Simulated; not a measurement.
# MgO₂: vibrational heat capacity

MgO₂, trigonal, space group R3̄m (No. 166), with a = 3.143 Å and c = 10.335 Å. The phonons behind the curve were computed with PBEsol+D3(BJ) by linear response on a 3 × 3 × 3 mesh of wavevectors (a plane-wave cutoff of 420 eV and 9 × 9 × 9 k-points), at the computed lattice constants.

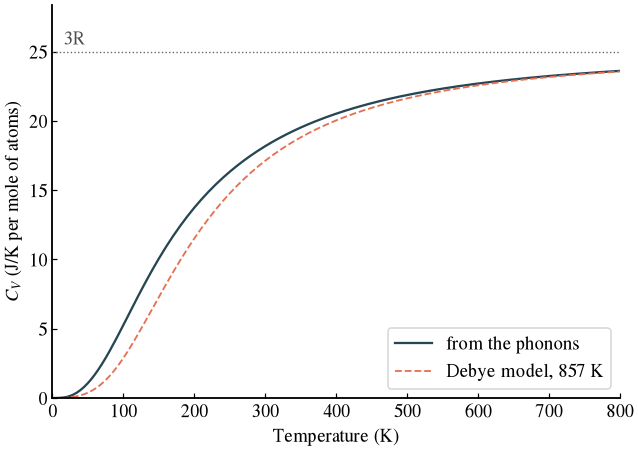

At 300 K the heat capacity is 18.2 J/K per mole of atoms, 73 % of the classical 3R = 24.9. Half of 3R is reached at 181 K and 90 % at 565 K. The highest phonon frequency is 967 cm⁻¹, which corresponds to 1391 K: far below that temperature the stiffest modes are hardly excited. The dashed line is a Debye model with 857 K, taken from the second moment of the spectrum. It departs most near 140 K, where it is 2.8 J/K lower than the sum over the computed modes. The calculation is harmonic and at constant volume, so a measured heat capacity at constant pressure lies somewhat higher at high temperature.

The run says nothing on whether this crystal structure is the stable one.

Cost of the run (DFPT phonons, PBEsol+D3(BJ), MgO2, 3 atoms, k-mesh 9×9×9, cutoff 420 eV, q-mesh 3×3×3): 2.7 min of wall time on 4 threads of Arm Neoverse V1, shared host.
